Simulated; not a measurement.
# Run report: Ta₂₇N₂₈, geometry relaxation (part 1 of 4)

System: Ta₂₇N₂₈ (defect cell, 55 atoms in the cell).
Method: DFT PBE, scalar-relativistic, plane waves, PAW, spin-polarised.

The structure derives from an entry of the Crystallography Open Database.

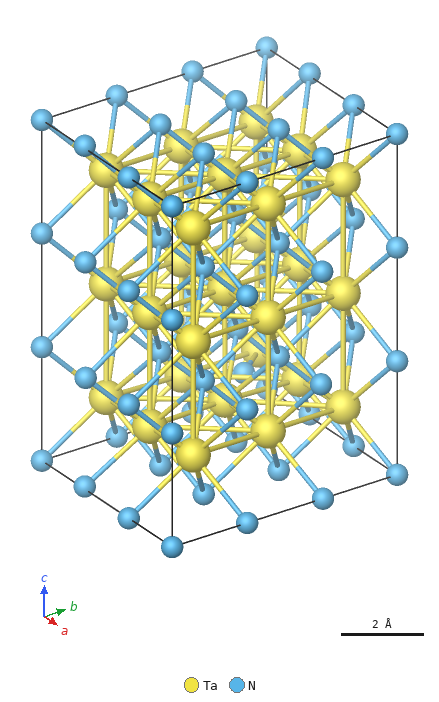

**Figure 1.** The structure as given in the input (ball-and-stick view of the cell of the calculation, seen slightly off an axis). An atom can appear more than once, as a periodic image.

## The input
```yaml
crystal:
  lattice:
    - [8.814, 0.0, 0.0]
    - [-4.407, 7.633148, 0.0]
    - [0.0, 0.0, 8.649]
  atoms:
    - { symbol: Ta, position: [0.111111, 0.222222, 0.166667] }
    - { symbol: Ta, position: [0.111111, 0.222222, 0.5] }
    - { symbol: Ta, position: [0.111111, 0.222222, 0.833333] }
    - { symbol: Ta, position: [0.1140526062, 0.5564652651, 0.161952281], spin: 0.5 }
    - { symbol: Ta, position: [0.111111, 0.555556, 0.5] }
    - { symbol: Ta, position: [0.111111, 0.555556, 0.833333] }
    - { symbol: Ta, position: [0.1203704894, 0.8941948113, 0.1656695919] }
    - { symbol: Ta, position: [0.111111, 0.888889, 0.5] }
    - { symbol: Ta, position: [0.111111, 0.888889, 0.833333] }
    - { symbol: Ta, position: [0.444444, 0.222222, 0.166667] }
    - { symbol: Ta, position: [0.444444, 0.222222, 0.5] }
    - { symbol: Ta, position: [0.444444, 0.222222, 0.833333] }
    - { symbol: Ta, position: [0.4436952672, 0.5574986762, 0.1718501283] }
    - { symbol: Ta, position: [0.444444, 0.555556, 0.5] }
    - { symbol: Ta, position: [0.444444, 0.555556, 0.833333] }
    - { symbol: Ta, position: [0.4430114854, 0.8864679881, 0.1633158362], spin: 0.5 }
    - { symbol: Ta, position: [0.444444, 0.888889, 0.5] }
    - { symbol: Ta, position: [0.444444, 0.888889, 0.833333] }
    - { symbol: Ta, position: [0.777778, 0.222222, 0.166667] }
    - { symbol: Ta, position: [0.777778, 0.222222, 0.5] }
    - { symbol: Ta, position: [0.777778, 0.222222, 0.833333] }
    - { symbol: Ta, position: [0.777778, 0.555556, 0.166667] }
    - { symbol: Ta, position: [0.777778, 0.555556, 0.5] }
    - { symbol: Ta, position: [0.777778, 0.555556, 0.833333] }
    - { symbol: Ta, position: [0.777778, 0.888889, 0.166667] }
    - { symbol: Ta, position: [0.777778, 0.888889, 0.5] }
    - { symbol: Ta, position: [0.777778, 0.888889, 0.833333] }
    - { symbol: "N", position: [0.0, 0.0, 0.0] }
    - { symbol: "N", position: [0.0, 0.0, 0.333333] }
    - { symbol: "N", position: [0.0, 0.0, 0.666667] }
    - { symbol: "N", position: [0.0, 0.333333, 0.0] }
    - { symbol: "N", position: [0.0, 0.333333, 0.333333] }
    - { symbol: "N", position: [0.0, 0.333333, 0.666667] }
    - { symbol: "N", position: [0.0055393703, 0.6669446674, 0.0018155582] }
    - { symbol: "N", position: [-0.0018111511, 0.662594866, 0.336580678] }
    - { symbol: "N", position: [0.0, 0.666667, 0.666667] }
    - { symbol: "N", position: [0.3286642512, 0.0001718079, 0.0075695344] }
    - { symbol: "N", position: [0.3341379885, 0.0011478719, 0.3275245011] }
    - { symbol: "N", position: [0.333333, 0.0, 0.666667] }
    - { symbol: "N", position: [0.333333, 0.333333, 0.0] }
    - { symbol: "N", position: [0.333333, 0.333333, 0.333333] }
    - { symbol: "N", position: [0.333333, 0.333333, 0.666667] }
    - { symbol: "N", position: [0.3353108735, 0.6697026121, -0.0017969186], spin: 0.5 }
    - { symbol: "N", position: [0.3372111164, 0.6740104642, 0.3304666727], spin: 0.5 }
    - { symbol: "N", position: [0.333333, 0.666667, 0.666667] }
    - { symbol: "N", position: [0.666667, 0.0, 0.0] }
    - { symbol: "N", position: [0.666667, 0.0, 0.333333] }
    - { symbol: "N", position: [0.666667, 0.0, 0.666667] }
    - { symbol: "N", position: [0.666667, 0.333333, 0.0] }
    - { symbol: "N", position: [0.666667, 0.333333, 0.333333] }
    - { symbol: "N", position: [0.666667, 0.333333, 0.666667] }
    - { symbol: "N", position: [0.666667, 0.666667, 0.0] }
    - { symbol: "N", position: [0.666667, 0.666667, 0.333333] }
    - { symbol: "N", position: [0.666667, 0.666667, 0.666667] }
    - { symbol: "N", position: [0.2534230819, 0.7514567894, 0.1624224014], spin: 0.5 }
magnetization:
  spin_polarized: true
basis:
  ecutwfc: 420
  fft_grid_basis: typed
kpoints:
  mp_grid: { grid: [3, 3, 2] }
hamiltonian:
  xc: pbe
  pseudopotentials: { kind: paw }
scf:
  occupations: { method: gaussian, width: 0.05 }
output:
  forces: true
  stress: false
  eigenvalues: false
  bader: false
  write_density: false
  volumetric_format: npy
  populations: true
relax:
  adjacent_minimum: "off"
  max_steps: 30
  f_tol: 0.05
```

Machine: 8 threads of Arm Neoverse V1, 24 GiB of memory available, shared host.

Command:
```bash
dft run input.yaml --threads 8 --pin off --max-ram 16384MiB --backend cpu --events-out ev --progress --plain --runs-dir out
```

## Log
```
settings of this run that can trade accuracy for cost: output.eigenvalues: false. Do not mix this run's numbers with those of runs without the same settings; the input reference describes each key
Engine: dft, aarch64-unknown-linux-gnu
Pseudopotentials: kind: paw
Pseudopotential: Ta, paw, valence charge 13, recommended cutoff 420 eV (normal), Ta.paw
Pseudopotential: N, paw, valence charge 5, recommended cutoff 420 eV (normal), N.paw
Functional definition: PBE
  parameter kappa = 0.804
  parameter beta = 0.06672455060314922
  exchange = pbe_x(kappa = kappa, mu = beta*pi^2/3)
  correlation = pbe_c(beta = beta)
Crystal: 55 atoms, lattice volume = 581.892 Å³
Basis set: ecut = 420 eV, 11435 PW (Γ), exchange–correlation on 120×120×120 points (8 copies of the dense FFT grid, shifted against one another)
Bands: 302, of which v1, the nominal top of the filled ones, is band 246 counted from 1 (245 counted from 0)
Symmetry: 1 space group operations
Space group: P1 (ITA 1), of the structure as read, at distance tolerance 8.3e-5 Å
Magnetic group: BNS 1.1 (UNI 1), of the structure as read, at distance tolerance 8.3e-5 Å
k-points: 10 of 18 (time reversal used)
Non-local potential: Ta, projectors of the file, l = 0: 3, l = 1: 2, l = 2: 2, l = 3: 1
Non-local potential: N, projectors of the file, l = 0: 2, l = 1: 2, l = 2: 1
PAW form: soft (Blöchl's): semilocal exchange-correlation on the pseudo side does not see the compensation charge
PAW one-centre angular grid: Ta, 590 points (default); XC on 64 Gauss nodes
PAW one-centre angular grid: N, 110 points (default); XC on 64 Gauss nodes
Initial density: superposition of atomic densities (chi_scale 0.1, normalization cell, long waves kept (reshape's long-wave potential 0.20 eV rms))
Starting moments: Σ|m| = 2.5 μB on 5 of 55 sites
Initial wavefunctions: pseudopotential atomic-orbital guess
Functional: x = pbe(κ = 0.804, μ = 0.2195149727645171), c = pbe(β = 0.06672455060314922)
SCF iter   1: F=—  HF=-278953.352037 eV  |F-HF|=—  |Δ(HF+E_count)|=         —  Δρ=3.21e-2 (↑3.21e-2 ↓2.94e-2)  dr2=3.43e1  dr2_m=2.44e-1  M=0.822 μB ∫|m|=1.091 μB  β_m=0.30  ethr=3.10e-3  ⟨swp⟩=5.8  Hψ=22187  notcnv=0  defer=376
Mixer restart at iter 1: flushing history
preconditioner: auto → Kerker (q_TF=auto, 2.652 Å⁻¹)  [metal: Δε(μ)=0.006 eV  Ē_g=9.990 eV  σ=0.050 eV  W_gap=0.06  n_scr=198 (ndim 8)  ℏωp=25.5 eV  f_vac=0.000  D(μ)=8.98/eV (n_scr^D=58)]
spin=Collinear: Kerker preconditioning applied to the charge; magnetization (m = ρ↑ − ρ↓) channel mixes plain (no charge-response kernel on spin).
SCF iter   2: F=—  HF=-278956.414460 eV  |F-HF|=—  |Δ(HF+E_count)|=    3.06e0  Δρ=2.31e-2 (↑2.31e-2 ↓2.23e-2)  dr2=1.55e1  dr2_m=1.38e-1  M=0.676 μB ∫|m|=0.931 μB  β_m=0.62  ethr=3.10e-3  ⟨swp⟩=1.4  Hψ=6977  notcnv=0  defer=456
SCF iter   3: F=—  HF=-278968.739388 eV  |F-HF|=—  |Δ(HF+E_count)|=    1.23e1  Δρ=9.52e-3 (↑5.97e-3 ↓9.52e-3)  dr2=1.22e0  dr2_m=7.72e-2  M=0.014 μB ∫|m|=0.258 μB  β_m=0.73  ethr=3.10e-3  ⟨swp⟩=2.6  Hψ=10595  notcnv=0  defer=966
SCF iter   4: F=—  HF=-278969.532713 eV  |F-HF|=—  |Δ(HF+E_count)|=   7.93e-1  Δρ=3.42e-3 (↑3.10e-3 ↓3.42e-3)  dr2=2.92e-1  dr2_m=7.74e-3  M=0.001 μB ∫|m|=0.099 μB  β_m=0.86  ethr=2.49e-4  ⟨swp⟩=3.0  Hψ=9945  notcnv=0  defer=973
SCF iter   5: F=—  HF=-278969.501531 eV  |F-HF|=—  |Δ(HF+E_count)|=         —  Δρ=1.05e-3 (↑9.91e-4 ↓1.05e-3)  dr2=3.42e-2  dr2_m=1.25e-4  M=0.000 μB ∫|m|=0.019 μB  β_m=0.86  ethr=5.94e-5  ⟨swp⟩=2.0  Hψ=10198  notcnv=0  defer=974
Mixer restart at iter 5: flushing history
SCF iter   6: F=—  HF=-278969.502232 eV  |F-HF|=—  |Δ(HF+E_count)|=   7.02e-4  Δρ=5.56e-4 (↑5.56e-4 ↓5.18e-4)  dr2=9.56e-3  dr2_m=1.76e-5  M=0.000 μB ∫|m|=0.008 μB  β_m=0.86  ethr=6.97e-6  ⟨swp⟩=2.0  Hψ=8786  notcnv=0  defer=974
SCF iter   7: F=—  HF=-278969.502688 eV  |F-HF|=—  |Δ(HF+E_count)|=   4.56e-4  Δρ=2.83e-4 (↑2.83e-4 ↓2.78e-4)  dr2=2.57e-3  dr2_m=3.47e-6  M=0.000 μB ∫|m|=0.004 μB  β_m=0.92  ethr=1.95e-6  ⟨swp⟩=2.0  Hψ=8745  notcnv=0  defer=974
SCF iter   8: F=—  HF=-278969.502460 eV  |F-HF|=—  |Δ(HF+E_count)|=   2.28e-4  Δρ=7.99e-5 (↑7.99e-5 ↓7.74e-5)  dr2=2.95e-4  dr2_m=5.71e-8  M=0.000 μB ∫|m|=0.000 μB  β_m=0.88  ethr=5.24e-7  ⟨swp⟩=2.0  Hψ=8773  notcnv=0  defer=974
SCF iter   9: F=—  HF=-278969.502468 eV  |F-HF|=—  |Δ(HF+E_count)|=   8.32e-6  Δρ=2.15e-5 (↑2.07e-5 ↓2.15e-5)  dr2=3.55e-5  dr2_m=3.33e-8  M=-0.000 μB ∫|m|=0.000 μB  β_m=0.92  ethr=6.00e-8  ⟨swp⟩=2.0  Hψ=8786  notcnv=0  defer=974
SCF iter  10: F=-278969.502472 eV  HF=-278969.502476 eV  |F-HF|=3.75e-6  |Δ(HF+E_count)|=   7.76e-6  Δρ=9.88e-6 (↑9.88e-6 ↓9.17e-6)  dr2=4.70e-6  dr2_m=2.54e-9  M=-0.000 μB ∫|m|=0.000 μB  ethr=7.23e-9  ⟨swp⟩=1.2  Hψ=14679  notcnv=0
WARN: the starting moments were not kept: the SCF closed with an absolute magnetisation of 1.1e-4 μB, where they sum to 2.5 μB in size (5 sites). That is at most 0.1 of that sum. Measured as dr2_m measures the in/out step, that magnetisation stands 6.4e-10 eV from none, at or under the dr2_threshold of 6.3e-5 eV: it is no larger than a step whose dr2_m would equal this threshold. The system may hold no moment; this SCF shows only that its start led to no more than that. To try another start: raise the starting moments (crystal.atoms[].spin, magnetization.per_species, magnetization.initial_magnetization, or on a non-collinear deck that types none of these the spinor_matrix: blocks that start its atoms; where the total moment is fixed, keep their sum and leave initial_magnetization as it is; typed ones take the place of any that the run laid by itself, positive ones on a crystal's lanthanoids without a Hubbard term where scf.initial_density.shell_occupations: [] is typed) or, if the notice of its spin-set hold's release reads "site moments contracting" or "site moments show no strong build", lengthen the hold (scf.mixing.spin_hold: { on: { confirm: 4 } }). Each may lead to a state that holds a moment. A second SCF, from the converged charge density, with the starting moments and any scf.initial_density.shell_occupations laid on it anew, would have followed, and was not run: the deck does not ask for one (magnetization.retry_lost_moments is false, the default). To let it run, set magnetization.retry_lost_moments: true and run the deck again, where that key's refused combinations let it; where memory then withholds it, that run's warning says so.
SCF 1 converged in 10 iterations: F = -278969.502472 eV  dr2 = 4.70e-6
  greatest PAW one-centre occupation: 0.999 electrons in one spin orbital (limit 2), on the Ta atom at site 9 (counted from 0), in its partial waves of l = 0
relax step   1: F+E_penalty+E_count = -278969.50247229 eV  Δ(F+E_penalty+E_count) = +0.000e0 eV  max|allowed force component| = 2.317e1 eV/Å  Δτ_max = 0.0000 Å  (10 SCF iters, dr2 threshold 6.25e-5 eV, accepted)
Initial density: handed on by an earlier stage of this run
Starting moments: Σ|m| = 2.5 μB on 5 of 55 sites; this step starts from the density that it was given
Initial wavefunctions: those handed on with the density
iter 1 solved again at ethr=3.55e-4 eV; its pass at ethr=3.10e-3 eV (dr2=1.74e0 eV) is discarded
SCF iter   1: F=—  HF=-278976.415466 eV  |F-HF|=—  |Δ(HF+E_count)|=         —  Δρ=1.02e-2 (↑9.00e-3 ↓1.02e-2)  dr2=1.75e0  dr2_m=3.42e-2  M=-0.006 μB ∫|m|=0.102 μB  β_m=0.30  ethr=3.55e-4  ⟨swp⟩=1.6  Hψ=24729  notcnv=0  defer=985
preconditioner: auto → Resta (q_TF=auto, 2.652 Å⁻¹)  ε∞=7.7  [insulator: Δε(μ)=0.058 eV  Ē_g=9.874 eV  σ=0.050 eV  W_gap=0.57  n_scr=198 (ndim 8)  ℏωp=25.5 eV  f_vac=0.000  D(μ)=2.80/eV (n_scr^D=8)  ε∞_Penn≈7.7]
spin=Collinear: Resta preconditioning applied to the charge; magnetization (m = ρ↑ − ρ↓) channel mixes plain (no charge-response kernel on spin).
SCF iter   2: F=—  HF=-278977.069388 eV  |F-HF|=—  |Δ(HF+E_count)|=   6.54e-1  Δρ=6.99e-3 (↑6.10e-3 ↓6.99e-3)  dr2=6.58e-1  dr2_m=1.88e-2  M=-0.003 μB ∫|m|=0.077 μB  β_m=0.56  ethr=3.55e-4  ⟨swp⟩=2.2  Hψ=8352  notcnv=0  defer=985
SCF iter   3: F=—  HF=-278977.756137 eV  |F-HF|=—  |Δ(HF+E_count)|=   6.87e-1  Δρ=1.52e-3 (↑1.39e-3 ↓1.52e-3)  dr2=3.96e-2  dr2_m=1.22e-3  M=-0.001 μB ∫|m|=0.022 μB  β_m=0.68  ethr=1.34e-4  ⟨swp⟩=3.0  Hψ=10657  notcnv=0  defer=985
SCF iter   4: F=—  HF=-278977.783607 eV  |F-HF|=—  |Δ(HF+E_count)|=   2.75e-2  Δρ=3.35e-4 (↑3.35e-4 ↓3.16e-4)  dr2=2.01e-3  dr2_m=2.32e-5  M=-0.000 μB ∫|m|=0.004 μB  β_m=0.73  ethr=8.07e-6  ⟨swp⟩=2.1  Hψ=10601  notcnv=0  defer=985
SCF iter   5: F=—  HF=-278977.783994 eV  |F-HF|=—  |Δ(HF+E_count)|=   3.87e-4  Δρ=1.20e-4 (↑1.20e-4 ↓1.16e-4)  dr2=3.48e-4  dr2_m=1.68e-6  M=-0.000 μB ∫|m|=0.002 μB  β_m=0.74  ethr=4.10e-7  ⟨swp⟩=2.1  Hψ=8938  notcnv=0  defer=984
SCF iter   6: F=—  HF=-278977.784289 eV  |F-HF|=—  |Δ(HF+E_count)|=   2.95e-4  Δρ=4.86e-5 (↑4.86e-5 ↓4.65e-5)  dr2=7.34e-5  dr2_m=4.20e-7  M=-0.000 μB ∫|m|=0.001 μB  β_m=0.87  ethr=7.10e-8  ⟨swp⟩=2.0  Hψ=10477  notcnv=0  defer=984
SCF iter   7: F=-278977.784309 eV  HF=-278977.784317 eV  |F-HF|=8.17e-6  |Δ(HF+E_count)|=   2.85e-5  Δρ=1.73e-5 (↑1.73e-5 ↓1.70e-5)  dr2=1.11e-5  dr2_m=2.08e-8  M=0.000 μB ∫|m|=0.000 μB  ethr=1.49e-8  ⟨swp⟩=2.0  Hψ=16737  notcnv=0
the starting moments were not kept: the SCF closed with an absolute magnetisation of 2.4e-4 μB, where they sum to 2.5 μB in size (5 sites). That is at most 0.1 of that sum. Measured as dr2_m measures the in/out step, that magnetisation stands 2.2e-9 eV from none, at or under the dr2_threshold of 1.0e-4 eV: it is no larger than a step whose dr2_m would equal this threshold.
SCF 2 converged in 7 iterations: F = -278977.784309 eV  dr2 = 1.11e-5
  greatest PAW one-centre occupation: 0.999 electrons in one spin orbital (limit 2), on the Ta atom at site 3 (counted from 0), in its partial waves of l = 0
relax step   2: F+E_penalty+E_count = -278977.78430926 eV  Δ(F+E_penalty+E_count) = -8.282e0 eV  max|allowed force component| = 7.707e0 eV/Å  Δτ_max = 0.1989 Å  (7 SCF iters, dr2 threshold 1.00e-4 eV, accepted)
SCF iter   1: F=—  HF=-278979.445962 eV  |F-HF|=—  |Δ(HF+E_count)|=         —  Δρ=6.20e-3 (↑4.34e-3 ↓6.20e-3)  dr2=8.58e-1  dr2_m=1.50e-2  M=0.000 μB ∫|m|=0.054 μB  β_m=0.30  ethr=1.14e-3  ⟨swp⟩=6.0  Hψ=13199  notcnv=0  defer=978
preconditioner: auto → Kerker (q_TF=auto, 2.652 Å⁻¹)  [metal: Δε(μ)=0.040 eV  Ē_g=9.871 eV  σ=0.050 eV  W_gap=0.41  n_scr=198 (ndim 8)  ℏωp=25.5 eV  f_vac=0.000  D(μ)=7.03/eV (n_scr^D=28)]
spin=Collinear: Kerker preconditioning applied to the charge; magnetization (m = ρ↑ − ρ↓) channel mixes plain (no charge-response kernel on spin).
SCF iter   2: F=—  HF=-278979.423537 eV  |F-HF|=—  |Δ(HF+E_count)|=   2.24e-2  Δρ=4.44e-3 (↑3.10e-3 ↓4.44e-3)  dr2=4.62e-1  dr2_m=8.29e-3  M=0.001 μB ∫|m|=0.042 μB  β_m=0.65  ethr=1.75e-4  ⟨swp⟩=1.9  Hψ=8298  notcnv=0  defer=978
SCF iter   3: F=—  HF=-278979.414561 eV  |F-HF|=—  |Δ(HF+E_count)|=   8.98e-3  Δρ=6.48e-4 (↑6.48e-4 ↓6.13e-4)  dr2=1.40e-2  dr2_m=6.63e-5  M=0.000 μB ∫|m|=0.006 μB  β_m=0.78  ethr=9.40e-5  ⟨swp⟩=2.1  Hψ=9148  notcnv=0  defer=988
SCF iter   4: F=—  HF=-278979.424451 eV  |F-HF|=—  |Δ(HF+E_count)|=   9.89e-3  Δρ=2.77e-4 (↑2.77e-4 ↓2.77e-4)  dr2=4.47e-3  dr2_m=1.07e-6  M=0.000 μB ∫|m|=0.001 μB  β_m=0.89  ethr=2.86e-6  ⟨swp⟩=2.0  Hψ=9969  notcnv=0  defer=988
SCF iter   5: F=—  HF=-278979.424376 eV  |F-HF|=—  |Δ(HF+E_count)|=   7.49e-5  Δρ=1.49e-4 (↑1.49e-4 ↓1.48e-4)  dr2=1.67e-3  dr2_m=1.89e-8  M=0.000 μB ∫|m|=0.000 μB  β_m=0.94  ethr=9.11e-7  ⟨swp⟩=2.0  Hψ=8669  notcnv=0  defer=988
SCF iter   6: F=—  HF=-278979.423872 eV  |F-HF|=—  |Δ(HF+E_count)|=   5.04e-4  Δρ=7.16e-5 (↑7.10e-5 ↓7.16e-5)  dr2=1.20e-4  dr2_m=8.00e-8  M=0.000 μB ∫|m|=0.000 μB  β_m=0.89  ethr=3.40e-7  ⟨swp⟩=2.0  Hψ=8471  notcnv=0  defer=988
SCF iter   7: F=—  HF=-278979.424195 eV  |F-HF|=—  |Δ(HF+E_count)|=   3.23e-4  Δρ=3.14e-5 (↑3.14e-5 ↓3.12e-5)  dr2=5.84e-5  dr2_m=8.26e-9  M=0.000 μB ∫|m|=0.000 μB  β_m=0.94  ethr=2.44e-8  ⟨swp⟩=2.0  Hψ=9036  notcnv=0  defer=988
SCF iter   8: F=-278979.424228 eV  HF=-278979.424276 eV  |F-HF|=4.82e-5  |Δ(HF+E_count)|=   8.09e-5  Δρ=2.46e-5 (↑2.46e-5 ↓2.46e-5)  dr2=5.23e-5  dr2_m=1.89e-9  M=0.000 μB ∫|m|=0.000 μB  ethr=1.19e-8  ⟨swp⟩=2.0  Hψ=18331  notcnv=0
the starting moments were not kept: the SCF closed with an absolute magnetisation of 3.5e-5 μB, where they sum to 2.5 μB in size (5 sites). That is at most 0.1 of that sum. Measured as dr2_m measures the in/out step, that magnetisation stands 8.2e-11 eV from none, at or under the dr2_threshold of 1.0e-4 eV: it is no larger than a step whose dr2_m would equal this threshold.
SCF 3 converged in 8 iterations: F = -278979.424228 eV  dr2 = 5.23e-5
  greatest PAW one-centre occupation: 0.999 electrons in one spin orbital (limit 2), on the Ta atom at site 13 (counted from 0), in its partial waves of l = 0
relax step   3: F+E_penalty+E_count = -278979.42422755 eV  Δ(F+E_penalty+E_count) = -1.640e0 eV  max|allowed force component| = 2.262e0 eV/Å  Δτ_max = 0.2000 Å  (8 SCF iters, dr2 threshold 1.00e-4 eV, accepted)
```

Timing: the run behind this (55 atoms in its input) took 9.3 min on 8 threads of Arm Neoverse V1. The machine was shared, so the time is rough. The program was a development build.
